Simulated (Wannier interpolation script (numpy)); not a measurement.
# Fe₄N: a map of the Berry curvature

Fe₄N in the cubic space group Pm3̄m, with a = 3.674 Å. PBE with spin–orbit coupling in Quantum ESPRESSO; Wannier functions on 4 × 4 × 4 k-points give the curvature at any point between. The map shows the z component of the Berry curvature of the filled states on the plane through Γ at right angles to x, over one repeat of the reciprocal lattice. x, y and z run along the cube edges. The majority spins point along +z; turning them round would reverse the colours.

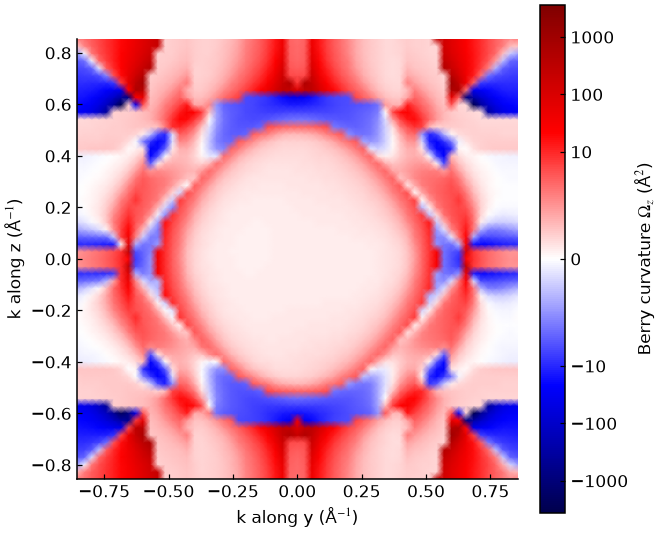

The curvature is very uneven: 1.1 % of the points hold half of its total size. Sampled on 61 × 61 points, the values run from −3667 to 1021 Å², and the colour scale is logarithmic away from zero. The points lie 0.029 Å⁻¹ apart; finer structure doesn't show, so thin lines can break up into dashes, and the extremes depend on the spacing. Large values arise where a filled and an empty band nearly touch. Sums over the zone, such as the Hall conductivity, therefore need dense meshes.

Unless a measurement is named, the values are calculated.

Measured cost of this study's runs, whether or not they are used above (PBE, spin-orbit, Fe4N, 5 atoms, cutoff 1047.6 eV), on shared hosts:

| program | run | k-mesh | hardware | wall time |
| --- | --- | --- | --- | --- |
| Quantum ESPRESSO's pw.x | SCF | 6×6×6 | 8 MPI ranks of Arm Neoverse V1 | 2.5 min |
| Quantum ESPRESSO's pw.x | states at fixed density | 4×4×4 | 8 MPI ranks of Arm Neoverse V1 | 4.8 min |
| Wannier interpolation script | sums over meshes up to 84×84×84 | 4×4×4 | 8 threads of Arm Neoverse V1 | 5.7 min |

Each time is that of one step. Some steps read the files of earlier runs, which need not all be listed here.
